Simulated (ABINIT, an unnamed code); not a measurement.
## SrClF (P4/nmm): G0W0 on several meshes in ABINIT

How does the mesh move the gap of SrClF (P4/nmm)?

Method: LDA and many-body steps on it, plane waves, in ABINIT 10.8.3.

**1. Set-up**

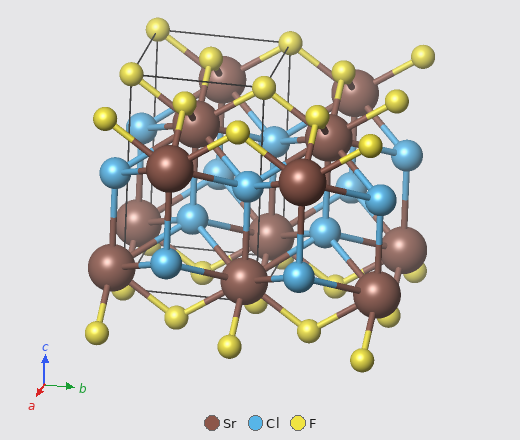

Start, viewed slightly off an axis; strontium brown, chlorine blue, fluorine yellow. 2×2×1 cells are drawn. Some periodic images of atoms are drawn too.

The cell and positions come from the Crystallography Open Database and are kept as given unless a step says otherwise.

**2. Empty states on the mesh, 4×4×2 mesh, 320 bands**

This step: ABINIT 10.8.3; DFT, LDA, plane waves, norm-conserving pseudopotentials.

The sums over transitions need many empty states on a uniform mesh; this step solves for them.

Input file run.abi:

```
acell 3*1.0 Angstrom
rprim 
  4.125900000000 0.000000000000 0.000000000000
  0.000000000000 4.125900000000 0.000000000000
  0.000000000000 0.000000000000 6.957900000000
ntypat 3
znucl 38 17 9
natom 6
typat 1 1 2 2 3 3
xred 
  0.500000000000 0.000000000000 0.201500000000
  0.000000000000 0.500000000000 0.798500000000
  0.500000000000 0.000000000000 0.642900000000
  0.000000000000 0.500000000000 0.357100000000
  0.000000000000 0.000000000000 0.000000000000
  0.500000000000 0.500000000000 0.000000000000
pp_dirpath "pseudos"
pseudos "Sr.upf, Cl.upf, F.upf"
ecut 36
ngkpt 4 4 2
nshiftk 1
shiftk 0 0 0
kptopt 1
chksymbreak 0
iscf -2
irdden 1
istwfk *1
nband 320
nbdbuf 28
tolwfr 1e-09
nstep 60
prtvol 0
indata_prefix "in"
outdata_prefix "out"
tmpdata_prefix "tmp"
```

Command:

```bash
$ OMP_NUM_THREADS=1 mpirun -n 4 abinit run.abi > log
```

Numbers of over 12 decimals in the logs are rounded to 6 here.

The program printed:

```text
.Version 10.8.3 of ABINIT. v10.8.2 released Aug 2026.

 Symmetries : space group P4/n m m (#129); Bravais tP (primitive tetrag.)
[... echo of the input left out ...]
== DATASET  1 ==================================================================
-   mpi_nproc: 4, omp_nthreads: 1 (-1 if OMP is not activated)

--- !DatasetInfo
iteration_state: {dtset: 1, }
dimensions: {natom: 6, nkpt: 12, mband: 320, nsppol: 1, nspinor: 1, nspden: 1, mpw: 8295, }
cutoff_energies: {ecut:  36.0, pawecutdg:  -1.0, }
[...]
3.58183    3.58580    3.59926    3.61761    3.61761    3.61794    3.64021    3.67809
   3.70398    3.70407    3.70667    3.71892    3.72968    3.73715    3.74377    3.75721
 prteigrs : prtvol=0 or 1, do not print more k-points.

== END DATASET(S) ==============================================================
================================================================================

 -outvars: echo values of variables after computation  --------
            nband         320
             nkpt          12
          spgroup         129
 [... the other variables as echoed above ...]

 Calculation completed.
```

The job ended after 8.9 min (4 MPI ranks of Arm Neoverse V1, shared host; peak memory 0.81 GiB; 36 min of CPU time).

Numbers from this step:

| Property | Result |
| --- | --- |
| gap | 5.614 eV |
| k of the valence top | 0, 0, 0 |
| k of the conduction bottom | 0, 0, 0 |
| least direct gap | 5.614 eV |
| k points computed | 12 |
| lowest point of the top converged band, above the valence top | 91.2569 eV |

On this mesh the gap is 5.614 eV.

The density comes from a self-consistent run that is not shown.

**3. Screening, 4×4×2 mesh, 133 bands, screening to 141.5 eV**

The RPA dielectric matrix is built and inverted for each q.

This step: RPA screening on LDA, plane waves, norm-conserving pseudopotentials.

Edit run.abi of step 2 so:

```diff
@@ -24,10 +24,11 @@
 chksymbreak 0
-iscf -2
-irdden 1
 istwfk *1
-nband 320
-nbdbuf 28
-tolwfr 1e-09
-nstep 60
-prtvol 0
+occopt 1
+irdwfk 1
+optdriver 3
+nband 133
+ecuteps 5.2
+inclvkb 2
+awtr 1
+symchi 1
 indata_prefix "in"
```

The program printed:

```text
.Version 10.8.3 of ABINIT. v10.8.2 released Aug 2026.

 Symmetries : space group P4/n m m (#129); Bravais tP (primitive tetrag.)
[... echo of the input left out ...]
== DATASET  1 ==================================================================
-   mpi_nproc: 4, omp_nthreads: 1 (-1 if OMP is not activated)

--- !DatasetInfo
iteration_state: {dtset: 1, }
dimensions: {natom: 6, nkpt: 12, mband: 133, nsppol: 1, nspinor: 1, nspden: 1, mpw: 8295, }
cutoff_energies: {ecut:  36.0, pawecutdg:  -1.0, }
electrons: {nelect:   4.80000000E+01, charge:   0.00000000E+00, occopt:   1.00000000E+00, tsmear:   1.00000000E-02, }

 SCREENING: Calculation of the susceptibility and dielectric matrices

 Based on a program developped by R.W. Godby, V. Olevano, G. Onida, and L. Reining.
 Incorporated in ABINIT by V. Olevano, G.-M. Rignanese, and M. Torrent.
.Using double precision arithmetic ; gwpc =  8

[... cell and pseudopotentials left out ...]
--------------------------------------------------------------------------------

 ==== K-mesh for the wavefunctions ====
 Number of points in the irreducible wedge :    12
[... list of points left out ...]
 Together with 16 symmetry operations and time-reversal symmetry
 yields    32 points in the full Brillouin Zone.

 ==== Q-mesh for the screening function ====
 Number of points in the irreducible wedge :    12
[... list of points left out ...]
 Together with 16 symmetry operations and time-reversal symmetry
 yields    32 points in the full Brillouin Zone.

 setmesh: FFT mesh size selected  =    30x   30x   50
          total number of points  =        45000

 vcoul_init : cutoff-mode = AUXILIARY_FUNCTION
 q-points for optical limit:   1
     1)      0.000010    0.000020    0.000030

- screening: taking advantage of time-reversal symmetry
- Maximum band index for partially occupied states nbvw = 24
- Remaining bands to be divided among processors   nbcw = 109
- Number of bands treated by each node ~27

 Number of electrons calculated from density =   48.0000; Expected =   48.0000
 average of density, n =  0.060052
 r_s =    1.5841
 omega_plasma =   23.6385 [eV]

 calculating chi0 at frequencies [eV] :
  1    0.000000E+00    0.000000E+00
  2    0.000000E+00    2.363851E+01

--------------------------------------------------------------------------------
  q-point number  1        q = ( 0.000000, 0.000000, 0.000000) [r.l.u.]
--------------------------------------------------------------------------------
[... chi0 elements left out ...]
 For q-point:  0.000010 0.000020 0.000030
  dielectric constant =   2.8507
  dielectric constant without local fields =   3.2595

  Average fulfillment of the sum rule on Im[epsilon] for q-point    1 :     60.80  [%]
[... wings left out ...]
  q-point number  2        q = ( 0.250000, 0.000000, 0.000000) [r.l.u.]
--------------------------------------------------------------------------------
[... chi0 elements left out ...]
  Average fulfillment of the sum rule on Im[epsilon] for q-point    2 :     68.77  [%]

 [... 10 further q-points ...]
```

Wall time 4 min (4 MPI ranks); peak memory 2.5 GiB.

This step gave:

```
ε∞ with local fields, on this mesh, along the program's q direction : 2.851
the same without local fields                                       : 3.260
plasma frequency                                                    : 23.64 eV
plane waves in the screening matrix                                 : 437
```

Local fields lower ε∞ by 13 %. On a Γ-centred mesh this coarse the value itself is usually too large, while a short band sum pulls it down.

**4. 4×4×2**

The self-energy is evaluated for the states that the input lists, and the levels follow from it, in one-shot runs by the linearised quasiparticle equation.

This step: G0W0 on LDA, plane waves, norm-conserving pseudopotentials.

Edit run.abi of step 3 so:

```diff
@@ -27,8 +27,15 @@
 irdwfk 1
-optdriver 3
+optdriver 4
 nband 133
+gwcalctyp 0
+ecutsigx 36
+symsigma 1
+nkptgw 1
+kptgw 
+  0.0000000000 0.0000000000 0.0000000000
+bdgw 
+  23 26
 ecuteps 5.2
-inclvkb 2
-awtr 1
-symchi 1
+irdscr 1
+ppmodel 1
 indata_prefix "in"
```

The program printed:

```text
.Version 10.8.3 of ABINIT. v10.8.2 released Aug 2026.

 Symmetries : space group P4/n m m (#129); Bravais tP (primitive tetrag.)
[... echo of the input left out ...]
== DATASET  1 ==================================================================
-   mpi_nproc: 4, omp_nthreads: 1 (-1 if OMP is not activated)

--- !DatasetInfo
iteration_state: {dtset: 1, }
dimensions: {natom: 6, nkpt: 12, mband: 133, nsppol: 1, nspinor: 1, nspden: 1, mpw: 8295, }
cutoff_energies: {ecut:  36.0, pawecutdg:  -1.0, }
electrons: {nelect:   4.80000000E+01, charge:   0.00000000E+00, occopt:   1.00000000E+00, tsmear:   1.00000000E-02, }

 SIGMA: Calculation of the GW corrections

 Based on a program developped by R.W. Godby, V. Olevano, G. Onida, and L. Reining.
 Incorporated in ABINIT by V. Olevano, G.-M. Rignanese, and M. Torrent.
.Using double precision arithmetic ; gwpc =  8

[... cell and pseudopotentials left out ...]
--------------------------------------------------------------------------------

 ==== K-mesh for the wavefunctions ====
 Number of points in the irreducible wedge :    12
[... list of points left out ...]
 Together with 16 symmetry operations and time-reversal symmetry
 yields    32 points in the full Brillouin Zone.

 ==== Q-mesh for screening function ====
 Number of points in the irreducible wedge :    12
[... list of points left out ...]
 Together with 16 symmetry operations and time-reversal symmetry
 yields    32 points in the full Brillouin Zone.

 vcoul_init : cutoff-mode = AUXILIARY_FUNCTION
 q-points for optical limit:   1
     1)      0.000010    0.000020    0.000030
 setmesh: FFT mesh size selected  =    48x   48x   75
          total number of points  =       172800

 Number of electrons calculated from density =   48.0000; Expected =   48.0000
 average of density, n =  0.060052
 r_s =    1.5841
 omega_plasma =   23.6385 [eV]

 === KS Band Gaps ===
  >>>> For spin  1
   Minimum direct gap =   5.6138 [eV], located at k-point      :   0.0000  0.0000  0.0000
   Fundamental gap    =   5.6138 [eV], Top of valence bands at :   0.0000  0.0000  0.0000
                                       Bottom of conduction at :   0.0000  0.0000  0.0000
 SIGMA fundamental parameters:
 PLASMON POLE MODEL  1
 number of plane-waves for SigmaX                 8295
 number of plane-waves for SigmaC and W            437
 number of plane-waves for wavefunctions          8295
 number of bands                                   133
 number of independent spin polarizations            1
 number of spinorial components                      1
 number of k-points in IBZ                          12
 number of q-points in IBZ                          12
 number of symmetry operations                      16
 number of k-points in BZ                           32
 number of q-points in BZ                           32
 number of frequencies for dSigma/dE                 9
 frequency step for dSigma/dE [eV]                0.25
 number of omega for Sigma on real axis              0
 max omega for Sigma on real axis  [eV]           0.00
 zcut for avoiding poles [eV]                     0.10

 EPSILON^-1 parameters (SCR file):
 dimension of the eps^-1 matrix on file            437
 dimension of the eps^-1 matrix used               437
 number of plane-waves for wavefunctions          8295
 number of bands                                   133
 number of q-points in IBZ                          12
 number of frequencies                               2
 number of real frequencies                          1
 number of imag frequencies                          1

 matrix elements of self-energy operator (all in [eV])

 Perturbative Calculation

--- !SelfEnergy_ee
iteration_state: {dtset: 1, }
kpoint     : [   0.000,    0.000,    0.000, ]
spin       : 1
KS_gap     :    5.614
QP_gap     :    8.786
Delta_QP_KS:    3.172
data: !SigmaeeData |
     Band     E0 <VxcDFT>   SigX SigC(E0)      Z dSigC/dE  Sig(E)    E-E0       E
       23   2.589 -14.696 -19.172   2.559   0.819  -0.221 -16.266  -1.570   1.019
       24   2.589 -14.696 -19.172   2.559   0.819  -0.221 -16.266  -1.570   1.019
       25   8.203  -9.633  -4.648  -3.135   0.866  -0.155  -8.032   1.602   9.804
       26   8.355 -10.055  -5.068  -3.342   0.861  -0.161  -8.638   1.417   9.772

== END DATASET(S) ==============================================================
================================================================================

 -outvars: echo values of variables after computation  --------
           etotal      0.0000000000E+00
            nband         133
             nkpt          12
          spgroup         129
 [... the other variables as echoed above ...]

 Calculation completed.
```

Run time: 20 s. Hardware: 4 MPI ranks; peak memory 2.1 GiB; 79 s of CPU time.

This step gave:

```
G0W0 gap on the points computed              : 8.753 eV
starting gap on the mesh                     : 5.614 eV
k of the valence top                         : 0, 0, 0
k of the conduction bottom                   : 0, 0, 0
Z at the valence top                         : 0.819
Z at the conduction bottom                   : 0.861
least direct G0W0 gap on the computed points : 8.753 eV
```

The gap on the mesh goes from 5.61 eV to 8.75 eV, a correction of +3.14 eV.

**5. Empty states on the mesh, 2×2×1 mesh, 145 bands**

This step: DFT, LDA, plane waves, norm-conserving pseudopotentials.

Edit run.abi of step 4 so:

```diff
@@ -19,3 +19,3 @@
 ecut 36
-ngkpt 4 4 2
+ngkpt 2 2 1
 nshiftk 1
@@ -24,18 +24,10 @@
 chksymbreak 0
+iscf -2
+irdden 1
 istwfk *1
-occopt 1
-irdwfk 1
-optdriver 4
-nband 133
-gwcalctyp 0
-ecutsigx 36
-symsigma 1
-nkptgw 1
-kptgw 
-  0.0000000000 0.0000000000 0.0000000000
-bdgw 
-  23 26
-ecuteps 5.2
-irdscr 1
-ppmodel 1
+nband 145
+nbdbuf 12
+tolwfr 1e-09
+nstep 60
+prtvol 0
 indata_prefix "in"
```

The program printed:

```text
.Version 10.8.3 of ABINIT. v10.8.2 released Aug 2026.

 Symmetries : space group P4/n m m (#129); Bravais tP (primitive tetrag.)
[... echo of the input left out ...]
== DATASET  1 ==================================================================
-   mpi_nproc: 4, omp_nthreads: 1 (-1 if OMP is not activated)
-    --> not optimal distribution: autoparal keyword recommended in input file <--

--- !DatasetInfo
iteration_state: {dtset: 1, }
dimensions: {natom: 6, nkpt: 3, mband: 145, nsppol: 1, nspinor: 1, nspden: 1, mpw: 8295, }
cutoff_energies: {ecut:  36.0, pawecutdg:  -1.0, }
[...]
1.81962    1.92866    1.92866    1.95033    1.95033    1.95908    1.95952    1.95952
   1.96166    1.96928    1.97125    1.98293    1.98294    1.98799    2.00337    2.00579
   2.00644
 prteigrs : prtvol=0 or 1, do not print more k-points.

== END DATASET(S) ==============================================================
================================================================================

 -outvars: echo values of variables after computation  --------
            nband         145
             nkpt           3
          spgroup         129
 [... the other variables as echoed above ...]

 Calculation completed.
```

The job ended after 56 s (4 MPI ranks; peak memory 0.38 GiB; 3.7 min of CPU time).

This step gave:

* gap: 5.614 eV
* k of the valence top: 0, 0, 0
* k of the conduction bottom: 0, 0, 0
* least direct gap: 5.614 eV
* k points computed: 3
* lowest point of the top converged band, above the valence top: 49.72 eV

On this mesh the gap is 5.614 eV.

(Continued in part 2 of 2.)

[Paths, hosts, dates, memory and timing lines, banners, echoed tables and standing remarks are left out of the program output.]

[Logs are printed without paths, hosts, clocks, repeated set-up lines and the standing remarks that a program may print on its own settings, such as how far it seeks lower states.]

[Runs of the session that timed out or met a known fault of the program may be left out.]

[Hosts, paths, dates, database ids (printed as entryN), source tags and the programs' standing remarks are cut or masked in the printed files.]

[G0W0 gaps are taken among the corrected bands and points alone; a level outside them can change the order at an edge.]

[Where the unnamed code stands beside ABINIT at settings called matched, ABINIT's density can come from a denser mesh and the files from another edition; pairs whose starting gaps differed by over 0.03 eV were left out, so agreement reads better than it is.]
